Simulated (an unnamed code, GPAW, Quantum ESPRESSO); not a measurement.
# Bands by layer and vacuum level of the (010) face of P (16-atom slab), part 2 of 7

Wanted: the bands by layer, the work function or ionisation potential, and valence spectra of the (010) face of P (16-atom slab).

What experiments report for this system:
- Relaxation, buckling: height difference between P1 and P2 top surface atoms: 0.05 Å (photoelectron diffraction; cleaved commercial single crystal in vacuum; uncertainty equals the value, consistent with zero; only subtle R-factor improvement, several local minima). “Surface Structure Determination of Black Phosphorus Using Photoelectron Diffraction”, 2015, arxiv:1511.02668.

unnamed code, Quantum ESPRESSO 7.5 and GPAW 26.7.0; DFT, PBEsol, plane-wave PAW, default files, scalar-relativistic (the session's first sound run).

So far, work function, upper face (eV): step 3 (relaxing the atoms) 4.46.

### 4. Bands by layer

The main run: bands along the zone's path, each state's share in the top and middle regions, the DOS and the planar potential.

Contents of input.yaml:

```yaml
crystal:
  lattice:
    - [3.3164, 0.0, 0.0]
    - [0.0, 4.3793, 0.0]
    - [0.0, 0.0, 30.85676816]
  atoms:
    - { symbol: P, position: [1.0, 0.9190738015, 0.7860550217] }
    - { symbol: P, position: [0.5, 0.5809261985, 0.7860550217] }
    - { symbol: P, position: [0.5, 0.4198905, 0.7169961133] }
    - { symbol: P, position: [1.0, 0.0801095, 0.7169961133] }
    - { symbol: P, position: [0.5, 0.9198638614, 0.6196531702] }
    - { symbol: P, position: [1.0, 0.5801361386, 0.6196531702] }
    - { symbol: P, position: [1.0, 0.41932, 0.550414091] }
    - { symbol: P, position: [0.5, 0.08068, 0.550414091] }
    - { symbol: P, position: [1.0, 0.91932, 0.449585909] }
    - { symbol: P, position: [0.5, 0.58068, 0.449585909] }
    - { symbol: P, position: [0.5, 0.4198638614, 0.3803468298] }
    - { symbol: P, position: [1.0, 0.0801361386, 0.3803468298] }
    - { symbol: P, position: [0.5, 0.9198905, 0.2830038867] }
    - { symbol: P, position: [1.0, 0.5801095, 0.2830038867] }
    - { symbol: P, position: [1.0, 0.4190738015, 0.2139449783] }
    - { symbol: P, position: [0.5, 0.0809261985, 0.2139449783] }
kpoints:
  mp_grid: { grid: [8, 6, 1] }
scf:
  occupations: { method: fermi_dirac, width: 0.02 }
  n_extra_bands: 17
hamiltonian:
  xc: pbesol
  pseudopotentials: { kind: paw }
output:
  forces: true
  write_potential: true
  volumetric_format: []
  efg: { contact_densities: true }
  dos:
    projected: true
    de: 0.05
    e_range: [-30, 12]
    method: { smearing: { sigma: 0.12, scheme: gaussian } }
  eigenstates:
    kpoints:
      - [0.5, 0.0, 0.0]
      - [0.45, 0.0, 0.0]
      - [0.4, 0.0, 0.0]
      - [0.35, 0.0, 0.0]
      - [0.3, 0.0, 0.0]
      - [0.25, 0.0, 0.0]
      # [... 28 more points ...]
      - [0.5, 0.125, 0.0]
      - [0.5, 0.0625, 0.0]
    e_range: [-8.0, 6.0]
    unfold:
      supercell_matrix: [[1, 0, 0], [0, 1, 0], [0, 0, 1]]
      layers:
        axis: 3
        edges: [0.084314, 0.331675, 0.382269, 0.617731, 0.668324, 0.915684]
```

Command:

```
$ dft run input.yaml --threads 8 --pin off --max-ram 22528MiB --backend cpu --events-out ev --progress --plain --runs-dir out
```

Numbers of over 12 decimals in the logs are rounded to 6 here.

What it wrote:

```text
[...]
Crystal: 16 atoms, lattice volume = 448.149 Å³
Basis set: ecut = 420 eV, 8807 PW (Γ), exchange–correlation on 48×60×432 points (8 copies of the dense FFT grid, shifted against one another)
Bands: 57, of which v1, the nominal top of the filled ones, is band 40 counted from 1 (39 counted from 0)
Symmetry: 8 space group operations
[...]
k-points: 20 of 48
[...]
SCF iter   1: F=—  HF=-11840.321550 eV  |F-HF|=—  |Δ(HF+E_count)|=         —  Δρ=3.03e-3  dr2=1.88e-1  ethr=1.77e-3  ⟨swp⟩=9.1  Hψ=6718  notcnv=0  defer=17
[...]
SCF iter   8: F=-11840.302202 eV  HF=-11840.302202 eV  |F-HF|=4.35e-9  |Δ(HF+E_count)|=   1.98e-9  Δρ=1.97e-6  dr2=2.02e-8  ethr=1.25e-10  ⟨swp⟩=20.9  Hψ=11109  notcnv=0
SCF 1 converged in 8 iterations: F = -11840.302202 eV  dr2 = 2.02e-8
[...]
SCF converged after 8 iterations
Free energy (F): -11840.302202 eV
[...]
Internal energy: -11840.301164 eV  (E = F + TS)
E sigma→0 (E₀):  -11840.301683 eV
Entropy (-TS):   -0.001037 eV (-0.065 meV/atom)
Fermi energy:    3.790399 eV
[...]
--- Forces (eV/Å), atoms counted from 1 ---
  atom   1  P      0.00000000     0.00158416     0.00695916
  atom   2  P     -0.00000000    -0.00158416     0.00695916
  atom   3  P      0.00000000     0.02182776    -0.00565573
  atom   4  P      0.00000000    -0.02182776    -0.00565573
  atom   5  P     -0.00000000     0.01142531     0.01999429
  atom   6  P      0.00000000    -0.01142531     0.01999429
  atom   7  P      0.00000000     0.06104598    -0.05197965
  atom   8  P      0.00000000    -0.06104598    -0.05197965
  atom   9  P      0.00000000     0.06104598     0.05197965
  atom  10  P      0.00000000    -0.06104598     0.05197965
  atom  11  P     -0.00000000     0.01142531    -0.01999429
  atom  12  P      0.00000000    -0.01142531    -0.01999429
  atom  13  P      0.00000000     0.02182776     0.00565573
  atom  14  P      0.00000000    -0.02182776     0.00565573
  atom  15  P      0.00000000     0.00158416    -0.00695916
  atom  16  P     -0.00000000    -0.00158416    -0.00695916
  max |Σ_I F_I| component: 8.33e-17 eV/Å
--- PAW observables at the nuclei: V_zz in 10²¹ V/m², potentials from the cell's mean, atoms counted from 1 ---
  atom   1  P  V_zz =    -7.835869   η = 0.0542   by run symmetry: allowed
            electrostatic potential = -1488.781480 V   contact ρ = 15968.658760 e/Å³
  atom   2  P  V_zz =    -7.835869   η = 0.0542   by run symmetry: allowed
            electrostatic potential = -1488.781480 V   contact ρ = 15968.658760 e/Å³
  atom   3  P  V_zz =    -7.129411   η = 0.0386   by run symmetry: allowed
            electrostatic potential = -1488.701131 V   contact ρ = 15968.922884 e/Å³
  atom   4  P  V_zz =    -7.129411   η = 0.0386   by run symmetry: allowed
            electrostatic potential = -1488.701131 V   contact ρ = 15968.922884 e/Å³
  atom   5  P  V_zz =    -7.070930   η = 0.0417   by run symmetry: allowed
            electrostatic potential = -1488.649894 V   contact ρ = 15969.044249 e/Å³
  atom   6  P  V_zz =    -7.070930   η = 0.0417   by run symmetry: allowed
            electrostatic potential = -1488.649894 V   contact ρ = 15969.044249 e/Å³
  atom   7  P  V_zz =    -7.210406   η = 0.0396   by run symmetry: allowed
            electrostatic potential = -1488.662004 V   contact ρ = 15968.922532 e/Å³
  atom   8  P  V_zz =    -7.210406   η = 0.0396   by run symmetry: allowed
            electrostatic potential = -1488.662004 V   contact ρ = 15968.922532 e/Å³
  atom   9  P  V_zz =    -7.210406   η = 0.0396   by run symmetry: allowed
            electrostatic potential = -1488.662004 V   contact ρ = 15968.922532 e/Å³
  atom  10  P  V_zz =    -7.210406   η = 0.0396   by run symmetry: allowed
            electrostatic potential = -1488.662004 V   contact ρ = 15968.922532 e/Å³
  atom  11  P  V_zz =    -7.070930   η = 0.0417   by run symmetry: allowed
            electrostatic potential = -1488.649894 V   contact ρ = 15969.044249 e/Å³
  atom  12  P  V_zz =    -7.070930   η = 0.0417   by run symmetry: allowed
            electrostatic potential = -1488.649894 V   contact ρ = 15969.044249 e/Å³
  atom  13  P  V_zz =    -7.129411   η = 0.0386   by run symmetry: allowed
            electrostatic potential = -1488.701131 V   contact ρ = 15968.922884 e/Å³
  atom  14  P  V_zz =    -7.129411   η = 0.0386   by run symmetry: allowed
            electrostatic potential = -1488.701131 V   contact ρ = 15968.922884 e/Å³
  atom  15  P  V_zz =    -7.835869   η = 0.0542   by run symmetry: allowed
            electrostatic potential = -1488.781480 V   contact ρ = 15968.658760 e/Å³
  atom  16  P  V_zz =    -7.835869   η = 0.0542   by run symmetry: allowed
            electrostatic potential = -1488.781480 V   contact ρ = 15968.658760 e/Å³
--- Band table (eV; the first three rows and the last of 20) ---
  k-point 0: bands = [... 36 lower, 2.4440, 2.8828, 3.5030, 3.7635, 3.9063, 4.2264, 4.3158, 4.4279, ... 13 higher]
  k-point 1: bands = [... 36 lower, 2.1341, 2.3454, 2.7085, 3.0370, 4.3279, 4.5757, 4.6894, 4.7412, ... 13 higher]
  k-point 2: bands = [... 36 lower, 2.9870, 3.0310, 3.0778, 3.0834, 4.6764, 4.7969, 4.8475, 4.9127, ... 13 higher]
  k-point 19: bands = [... 36 lower, 1.7810, 1.7810, 1.7810, 1.7810, 5.4335, 5.4335, 5.4335, 5.4335, ... 13 higher]
```

Run time: 15 s. Hardware: 8 threads of Arm Neoverse V2, shared host; peak memory 1.7 GiB.

This step gave:

```
free energy                                    : -11840.3022 eV
energy at zero smearing                        : -11840.3017 eV
smearing term TS                               : 0.001037 eV
Fermi energy                                   : 3.790 eV
zero of energy                                 : valence-band maximum
share of occupied states in no projected shell : 0.0163 of the occupied states in the window
work function, upper face                      : 4.423 eV
work function, lower face                      : 4.423 eV
```

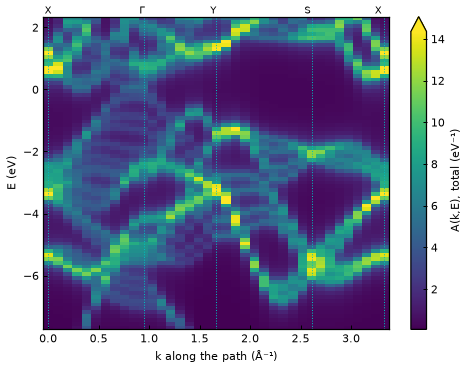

A(k,E), total over k along the path and E. Zero: top of the filled bands on the mesh.

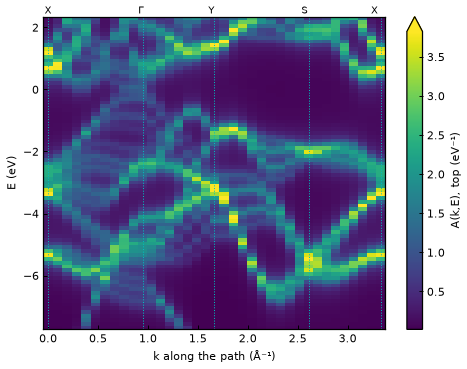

A(k,E), top over k along the path and E. Zero: top of the filled bands on the mesh.

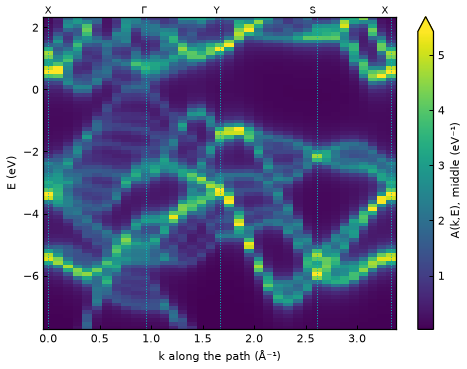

A(k,E), middle over k along the path and E. Zero: top of the filled bands on the mesh.

Peaks of A(k,E) at the labelled points: for each region the eleven nearest the zero at most, each over 6 % of that point's highest, and the highest may be left out; weight and spread sum the levels within three half widths or 0.3 eV, so near peaks share levels. Peaks of the spectral function, the first 40 of 80 rows:

```tsv
point	weight on	E (eV)	A (1/eV)	weight near the peak	rms spread of levels (eV)
X	total	-5.35	13.66	8	0.083
X	total	-3.37	17.12	10	0.148
X	total	-3.01	9.063	12	0.228
X	total	-2.83	8.608	6	0.184
X	total	-2.55	8.215	6	0.175
X	total	0.63	15.79	10	0.184
X	total	1.19	14.81	8	0.085
X	top	-5.31	3.768	1.997	0.065
X	top	-3.33	4.336	2.218	0.113
X	top	-2.79	2.422	2.082	0.207
X	top	-2.57	2.55	2.082	0.207
X	top	0.67	3.877	2.042	0.123
X	top	1.21	4.2	2.125	0.066
X	middle	-5.43	5.267	3.122	0.085
X	middle	-3.39	6.709	3.947	0.165
X	middle	-3.01	3.378	4.558	0.231
X	middle	-2.39	2.378	1.657	0.197
X	middle	0.59	6.281	3.077	0.052
X	middle	1.17	4.672	2.546	0.086
Γ	total	-4.17	7.733	4	0.071
Γ	total	-2.43	8.77	6	0.159
Γ	total	-1.97	3.656	3	0.18
Γ	total	-1.31	2.953	2	0.219
Γ	total	-0.87	2.941	2	0.219
Γ	total	-0.23	3.682	3	0.167
Γ	total	0.11	4.999	5	0.299
Γ	total	0.73	9.431	7	0.16
Γ	total	2.09	6.392	4	0.125
Γ	top	-4.99	2.086	1.636	0.19
Γ	top	-4.13	2.058	1	0.057
Γ	top	-2.41	2.6	1.7	0.16
Γ	top	-1.31	0.537	0.469	0.202
Γ	top	-0.87	0.882	0.469	0.202
Γ	top	-0.23	1.131	0.797	0.166
Γ	top	0.03	1.21	1.21	0.293
Γ	top	0.81	2.242	1.724	0.175
Γ	top	2.09	1.756	1.004	0.107
Γ	middle	-5.27	2.278	2.404	0.24
Γ	middle	-5.01	2.851	1.922	0.186
Γ	middle	-4.21	2.989	1.553	0.074
```

The DOS has structure finer than the step of the table below, so its rows give means over 1 eV, whole bins alone (the curve runs from -17.7 to 2.00 eV). Peaks (eV: height): total -9.7: 8.92, -5.7: 11.9, -4.0: 12.8, -3.6: 11.1, -2.4: 9.83, -1.9: 12.5, 1.3: 10.1; P 3p -6.3: 7.21, -5.7: 10.7, -4.0: 11.1, -3.6: 9.89, -2.4: 8.16, -1.9: 10.3, 1.4: 7.31; P 3s -15.0: 3.73, -14.4: 3.54, -13.7: 4.25, -13.0: 6.23, -12.5: 4.85, -10.3: 5.26, -9.7: 5.45.

DOS against E, zero at the top of the filled bands on the mesh; means over each step; values in states/eV/cell:

```tsv
E (eV)	total	P 3p	P 3s
-17	0	0	0
-16	0.906	0.147	0.756
-15	3.04	0.759	2.27
-14	4.35	1.25	3.08
-13	5.41	1.48	3.90
-12	2.34	0.660	1.66
-11	1.43	0.560	0.859
-10	6.99	2.76	4.16
-9	3.25	1.42	1.79
-8	1.80	0.886	0.892
-7	3.72	2.77	0.896
-6	8.37	7.52	0.712
-5	7.51	6.21	1.17
-4	9.56	8.32	1.04
-3	7.72	6.70	0.801
-2	9.52	7.86	1.39
-1	3.84	3.20	0.512
0	1.29	0.998	0.176
1	8.18	5.77	1.25
```

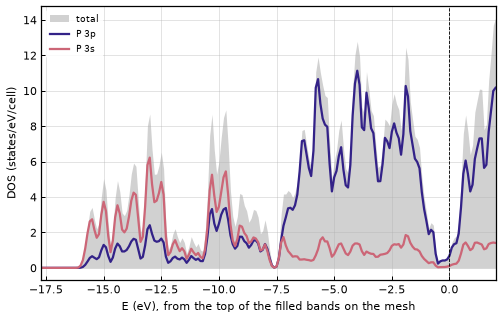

DOS, plotted against E.

Sums over each group's atoms; a table of it gives point samples, which can step over narrow peaks. DOS of the group against E, zero at the top of the filled bands on the mesh; 7 of 10 lines; values in states/eV:

```tsv
E (eV)	other layers: P 3p	middle: P 3p	other layers: P 3s	layer 3: P 3p	layer 2: P 3p	layer 1: P 3p	middle: P 3s
-16	0.0105	0.0108	0.0800	0.00508	0.00224	0.00317	0.0774
-14	0.395	0.272	0.892	0.136	0.132	0.128	0.624
-12	0.177	0.139	0.425	0.0692	0.0539	0.0538	0.330
-10	0.918	0.658	1.35	0.333	0.306	0.279	0.939
-8	0.437	0.221	0.443	0.0943	0.165	0.178	0.187
-6	2.23	1.66	0.169	0.809	0.723	0.701	0.121
-4	3.93	2.51	0.497	1.28	1.31	1.34	0.324
-2	2.96	1.78	0.546	0.881	1.00	1.07	0.279
0	0.258	0.224	0.0377	0.120	0.0693	0.0696	0.0398
```

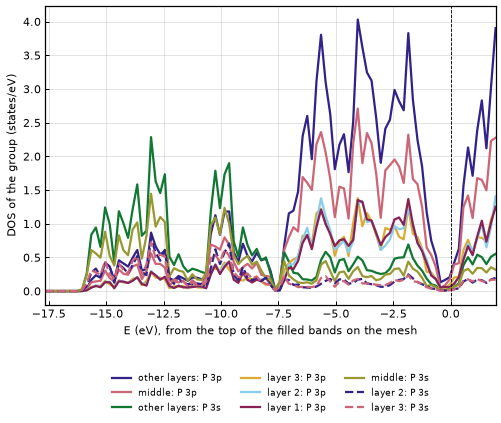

DOS of the group against E.

This run's widths, added to any smearing of the DOS itself: Gaussian 0.35 eV, Lorentzian 0.05 eV. The intensity by binding energy, zero at the top of the filled bands on the mesh; values in % of the maximum within 13 eV:

```tsv
binding energy (eV)	21.2 eV	60 eV	100 eV	1486.7 eV	5950 eV
0	3.78	3.49	3.57	2.19	1.41
2	85.6	91.0	89.9	51.7	34.5
4	99.1	98.5	98.6	51.9	31.2
6	66.5	60.3	61.6	29.7	15.2
8	13.6	24.4	22.0	23.5	21.7
10	34.5	69.6	62.1	85.3	83.1
12	-	20.7	18.0	27.5	27.5
14	-	41.5	36.2	55.7	55.8
16	-	4.71	4.09	8.13	8.50
```

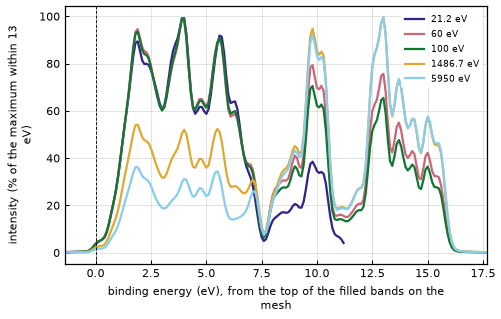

Intensity, plotted against binding energy.

Maxima picked by a test of local sharpness, so broad peaks and shoulders can be missing; peaks within 0.45 eV of a curve's cut are left out. Valence peaks, by row, the first 40 of 62 rows:

```tsv
photon energy (eV)	binding energy (eV)	height (% of the maximum within 13 eV)	main shell	its share (%)
21.2	10.22	34.21	P 3p	75.33
21.2	9.773	38.64	P 3p	75.53
21.2	9.023	20.64	P 3p	78.25
21.2	6.273	64.24	P 3p	98.37
21.2	5.623	92.37	P 3p	97.19
21.2	4.723	61.95	P 3p	95.97
21.2	3.973	100	P 3p	97.36
21.2	1.873	89.92	P 3p	96.38
60	14.97	42.55	P 3s	80.86
60	14.32	43.14	P 3s	78.51
60	13.67	55.23	P 3s	78.95
60	12.97	76.49	P 3s	79.1
60	11.07	16.07	P 3s	69.93
60	10.22	70.83	P 3s	69.17
60	9.773	80.13	P 3s	68.78
60	9.023	41.27	P 3s	65.36
60	6.273	58.88	P 3p	89.83
60	5.573	90.51	P 3p	82.56
60	4.723	65.26	P 3p	77.85
60	3.923	100	P 3p	84.91
60	1.873	94.99	P 3p	80.39
100	14.97	36.66	P 3s	76.91
100	14.32	37.42	P 3s	74.24
100	13.67	47.81	P 3s	74.74
100	12.97	66.08	P 3s	74.9
100	11.07	14.21	P 3s	64.75
100	10.22	62.85	P 3s	63.88
100	9.773	71.1	P 3s	63.51
100	9.023	36.67	P 3s	59.85
100	6.273	60.08	P 3p	91.81
100	5.573	90.76	P 3p	85.72
100	4.723	64.52	P 3p	81.6
100	3.923	100	P 3p	87.64
100	1.873	93.98	P 3p	83.68
1487	15.02	57.34	P 3s	95.23
1487	14.32	57.11	P 3s	94.45
1487	13.67	73.29	P 3s	94.6
1487	12.97	100	P 3s	94.62
1487	11.12	19.34	P 3s	91.67
1487	10.22	85.33	P 3s	91.25
```

The planar mean, electrostatic potential oscillates, so the rows of the table below give means over windows of 2.57 Å about each position, cut where the curve ends. Its maxima inside the range that stand out by 2 % of the span (Å: eV): 7.7: -0.871, 10.3: 3.09, 12.9: -0.906, 15.4: 3.32, 18.0: -0.906, 20.6: 3.09, 23.1: -0.871. Its minima: 6.6: -16.2, 8.7: -16.3, 11.7: -16.3, 13.9: -16.3, 17.0: -16.3, 19.1: -16.3, 22.1: -16.3, 24.3: -16.2.

From the Fermi level. Table of planar mean, electrostatic potential by z; means over each step:

```tsv
z (Å)	planar mean, electrostatic potential (eV)
1.28	4.42
3.85	4.32
6.42	-6.04
8.99	-6.00
11.56	-6.18
14.13	-6.00
16.70	-5.97
19.27	-6.20
21.84	-5.97
24.41	-6.07
26.98	4.32
29.55	4.42
```

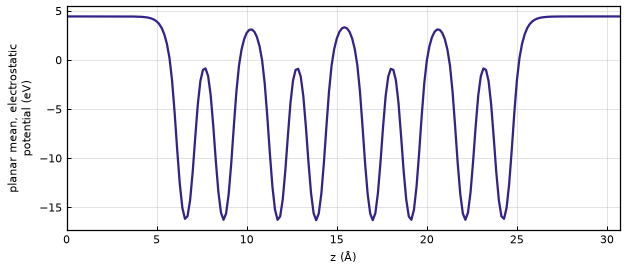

Planar mean, electrostatic potential against z.

The intensity has structure finer than the step of the table below, so its rows give means over 1 eV, whole bins alone (the curve runs from -17.7 to 1.40 eV). Peaks (eV: height): P K-beta -9.9: 29.4, -5.6: 91.2, -3.9: 99.9; P K-beta, E along x -10.3: 36.5, -5.7: 98.8, -4.0: 99.1; P K-beta, E along y -9.7: 33.6, -3.8: 113; P K-beta, E along z -1.9: 144; P L2,3 -15.0: 58.2, -13.7: 73.4, -13.0: 100.0, -9.8: 90.8.

Shapes are the site's partial DOS without matrix elements, which overweights lines from ligand s bands. The intensity by emission energy less the core level's binding energy, zero at the top of the filled bands on the mesh; means over each step; values in % of the unpolarised maximum:

```tsv
emission energy less the core level's binding energy (eV)	P K-beta	P K-beta, E along x	P K-beta, E along y	P K-beta, E along z	P L2,3
-17	1.01	0.980	1.03	1.01	0.220
-16	3.40	2.77	3.36	4.07	15.2
-15	9.73	9.29	10.6	9.27	47.0
-14	14.0	15.5	16.1	10.5	58.8
-13	17.0	21.5	16.6	13.0	78.7
-12	11.0	16.3	8.34	8.34	34.0
-11	12.6	19.9	9.21	8.61	20.8
-10	27.2	29.8	27.5	24.2	78.0
-9	21.4	19.8	23.8	20.6	38.3
-8	18.1	15.1	19.8	19.5	18.7
-7	39.7	41.8	38.7	38.6	17.4
-6	79.8	92.4	78.7	68.2	14.6
-5	79.7	82.2	81.1	75.7	23.0
-4	93.6	91.1	103	86.6	21.1
-3	84.8	69.7	91.5	93.2	16.5
-2	84.4	39.5	82.7	131	27.1
-1	42.9	12.6	45.6	70.6	10.5
0	10.3	3.81	10.2	17.0	0.895
```

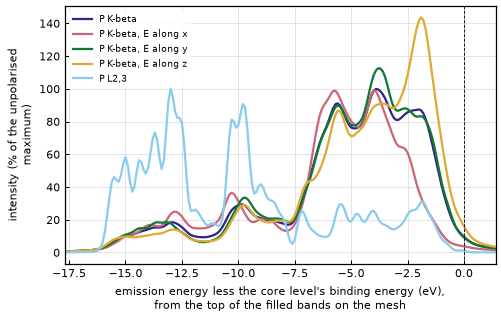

Intensity, plotted against emission energy less the core level's binding energy.

Sums over each group's atoms; left-over states aren't shared out by site. Site centres, by row:

```tsv
group	element	shell	occupied states	centre of occupied part (eV)	centre up to the window's top (eV)
layer 1	P	3s	3.231	-10.03	-9.197
layer 1	P	3p	6.587	-5.195	-4.074
layer 2	P	3s	3.246	-10.02	-9.161
layer 2	P	3p	6.599	-5.316	-4.17
layer 3	P	3s	3.245	-10.06	-9.199
layer 3	P	3p	6.592	-5.352	-4.189
middle	P	3s	6.479	-10.07	-9.21
middle	P	3p	13.2	-5.336	-4.185
other layers	P	3s	9.722	-10.04	-9.185
other layers	P	3p	19.78	-5.288	-4.144
```

Recipe: projected DOS times atomic cross section and asymmetry factor (linear light, 0° from the polarisation), occupied states only, Fermi edge at 300 K, a Lorentzian width of 0.05 eV growing by 0 eV per eV of binding energy, and a resolution of 0.35 eV. Each atom is damped by exp[−depth/(λ cos θ)], θ = 60° from the normal, λ from the universal curve. Curves are cut 10 eV under the photon energy, above any shell that the free atom's threshold puts out of reach, or at the lower edge of the window: 11.2 eV at 21.2 eV, 17.7 eV at 60 eV, 17.7 eV at 100 eV, 17.7 eV at 1486.7 eV and 17.7 eV at 5950 eV. Matrix elements of the solid and inelastic losses aren't modelled, nor non-dipole terms, which matter above 3 keV.

Share of each shell in the spectrum's area (%), by photon energy:

```tsv
shell	21.2 eV	60 eV	100 eV	1486.7 eV	5950 eV
P 3s	5.9	41.7	36.1	77.1	94.4
P 3p	94.1	58.3	63.9	22.9	5.6
```

Cross sections used, in Mb an electron:

```tsv
shell	21.2 eV	60 eV	100 eV	1486.7 eV	5950 eV
P 3s	0.075	0.18	0.097	7.5e-4	2.4e-5
P 3p	0.40	0.17	0.10	1.6e-4	1.5e-6
```

Regions along c: top from 20.6 to 28.3 Å, middle from 11.8 to 19.1 Å.

States with weight above 0.08 nearest the zero at X of the zone, within the window kept, -8.0 to 2.3 eV (levels that the program groups as degenerate share a row):

```tsv
E (eV)	weight, total	weight, top	weight, middle
-2.56	2.00	0.76	0.22
-2.38	2.00	0.39	0.82
0.53	2.00	0.27	1.04
0.58	2.00	0.21	1.21
0.65	2.00	0.55	0.59
0.69	2.00	0.86	0.23
1.05	2.00	0.16	0.93
1.18	2.00	0.66	0.57
1.21	2.00	0.53	0.67
1.29	2.00	0.78	0.38
```

States with weight above 0.08 nearest the zero at Y of the zone, within the window kept, -8.0 to 2.3 eV (levels that the program groups as degenerate share a row):

```tsv
E (eV)	weight, total	weight, top	weight, middle
-3.18	2.00	0.92	0.09
-2.82	2.00	0.41	0.80
-1.66	2.00	0.46	0.81
-1.50	2.00	0.52	0.83
-1.38	2.00	0.62	0.55
-1.35	2.00	0.39	0.95
1.31	2.00	0.09	0.94
1.32	2.00	0.07	1.61
1.38	2.00	0.91	0.08
1.42	2.00	0.93	0.11
```

States with weight above 0.08 nearest the zero at S of the zone, within the window kept, -8.0 to 2.3 eV (levels that the program groups as degenerate share a row):

```tsv
E (eV)	weight, total	weight, top	weight, middle
-6.00	4.00	0.48	2.18
-5.80	4.00	1.22	0.98
-5.47	4.00	1.48	0.85
-5.29	4.00	0.81	1.72
-2.18	4.00	0.37	2.08
-1.98	4.00	1.62	0.47
1.67	4.00	0.87	1.66
1.97	4.00	1.13	1.19
```

The largest force component on a free atom is 0.022 eV/Å, so the atoms are at rest for these settings too. The work function differs by 0.04 eV from that of the relaxation's coarser mesh, a measure of the mesh error.

(Part 2 of 7 ends here.)

[Logs are printed without paths, hosts, clocks, repeated set-up lines and the standing remarks that a program may print on its own settings, such as how far it seeks lower states.]

[Hosts, paths, dates, database ids (printed as entryN), source tags and the programs' standing remarks are cut or masked in the printed files.]

[Maps of the electrostatic potential energy from the unnamed code leave out the sawtooth potential of an applied field or a dipole correction, so their vacuum need not be flat; work functions include it.]
